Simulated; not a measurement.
# Real and imaginary parts of ε for MoSe₂

MoSe₂, hexagonal, space group P6₃/mmc (No. 194), a = 3.288 Å and c = 12.900 Å. The program computed the response with r²SCAN, for independent particles, on a mesh of 9 × 9 × 2 k-points with the bands interpolated in between, with Gaussian lines of 0.17 eV full width.

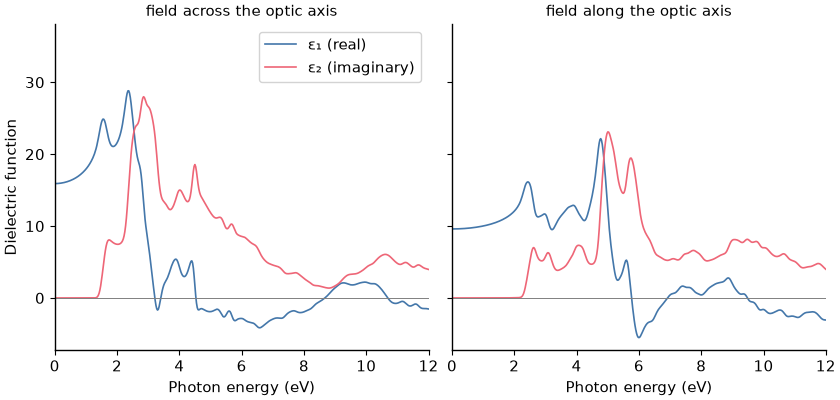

With the ions held still, the dielectric constant at zero frequency is 15.91 with the field across the optic axis; its root, 3.99, is the refractive index between the lattice vibrations and the gap. ε₂ is largest at 2.9 eV, where it reaches 28.0, with further clear peaks at 4.5 and 10.6 eV. ε₁ first turns negative at 3.2 eV. With the field along the optic axis, ε₁ starts from 9.60 (an index of 3.10). ε₂ is largest at 5.0 eV, where it reaches 23.1, with further clear peaks at 4.1, 5.7 and 9.5 eV. ε₁ first turns negative at 5.8 eV. The smallest vertical gap is 1.48 eV; what little ε₂ shows below it comes from the line width.

Local fields are left out. The smallest gap of all, 0.96 eV, is indirect; the weak absorption that sets in there needs phonons and is missing here. r²SCAN as a rule gives too small gaps, so direct absorption probably starts at a higher energy in the real crystal.

Measured cost: 75 s on 4 threads of Intel Xeon Platinum 8488C (Sapphire Rapids), shared host (SCF, optical response and bands, r2SCAN, MoSe2, 6 atoms, k-mesh 8×8×2, cutoff 500 eV, dense mesh 9×9×2).
